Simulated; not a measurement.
System: rocksalt KBr, space group Fm-3m (No. 225), 2 atoms in the primitive cell, in a cell relaxed beforehand; cubic a = 6.375 Å. Here all lengths are changed by ±0.5 %, and the atoms are carried along without relaxing. LDA, built-in PAW set, no spin polarisation, no spin-orbit coupling, 6×6×6 k mesh, 420 eV cutoff, fixed occupations.

Unstrained, the conduction levels that are followed lie 4.32 eV (Γ), 5.42 eV (X) and 6.46 eV (L) above the valence top at Γ.

> How will the band edges respond?

For each 1 % of strain: −89 meV at Γ, +50 meV at X and −62 meV at L. Over dlnV = 3 % that gives deformation potentials of −3.0 eV at Γ, +1.7 eV at X and −2.1 eV at L, against the valence top.

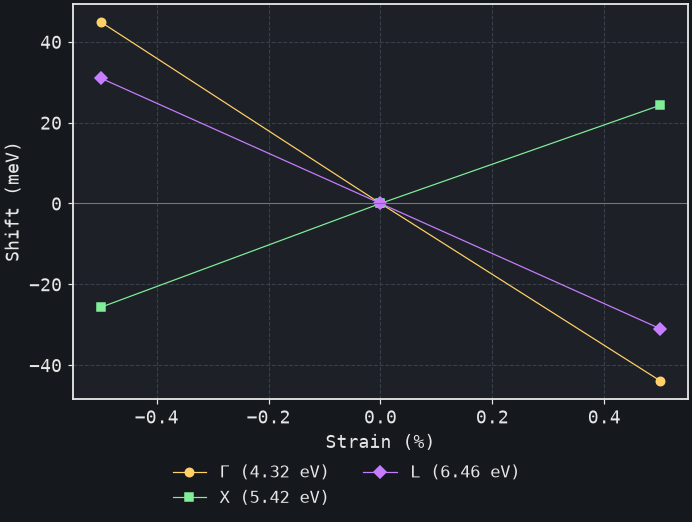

Shifts of the lowest conduction level at the points named, against the centre of the valence top at Γ (unstrained energies in the legend).

Spin-orbit coupling is left out, which matters for Br. The PAW data sets were made with another functional. LDA, GGA and most meta-GGA functionals understate gaps.

Cost: 3 timed runs behind this (inputs of 2 atoms) took 1.5 s of wall time each, on one thread of Arm Neoverse V1. Launch command: `dft run input.yaml --threads 1 --pin off --max-ram 3072MiB --backend cpu --events-out ev --progress --plain --runs-dir out`. The hosts were shared with other jobs. The program was a development build.
